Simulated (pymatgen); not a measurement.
# TiFeO₃: X-ray and neutron lines compared

TiFeO₃ in the orthorhombic space group Cmcm, a = 2.921 Å, b = 9.589 Å and c = 7.257 Å (computed by DFT). The two patterns below are simulations from the same structure, for Mo Kα radiation (0.7107 Å) and neutrons of 2.41 Å (without magnetic scattering). The axis d doesn’t depend on the wavelength, so lines of the same planes stand at the same place.

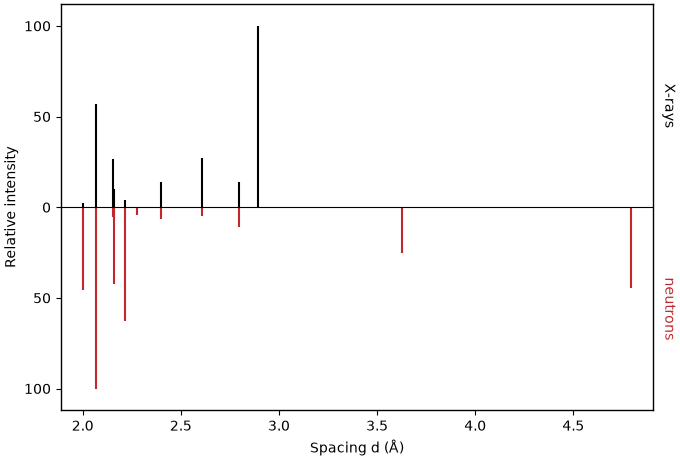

In the range that both cover, (022) (d = 2.893 Å) is the strongest line with X-rays and (131) (d = 2.067 Å) with neutrons. (112) goes from 4 % with X-rays to 63 % with neutrons. X-rays scatter from electrons, so Fe with 26 of them outweighs O with 8, and the atoms' scattering falls off towards small d. Neutrons scatter from nuclei, without such a fall-off, and with scattering lengths that have nothing to do with the number of electrons: 9.4 fm for Fe, −3.4 fm for Ti and 5.8 fm for O. The negative sign of Ti means a phase opposite to that of the other nuclei. The X-ray pattern was computed with the atoms at rest, the neutron pattern with B factors of 0.6 to 1.1 Å². Both patterns are scaled to their strongest line in the range shown; lines under about 2 % are missing. Whether TiFeO₃ takes this structure at room conditions isn't tested here.

Wall times of the underlying runs (pymatgen, TiFeO3), all on 1 thread of Arm Neoverse V2, shared host:

| run | wall time |
| --- | --- |
| X-ray powder pattern | 1.3 s |
| neutron powder pattern | 1.3 s |
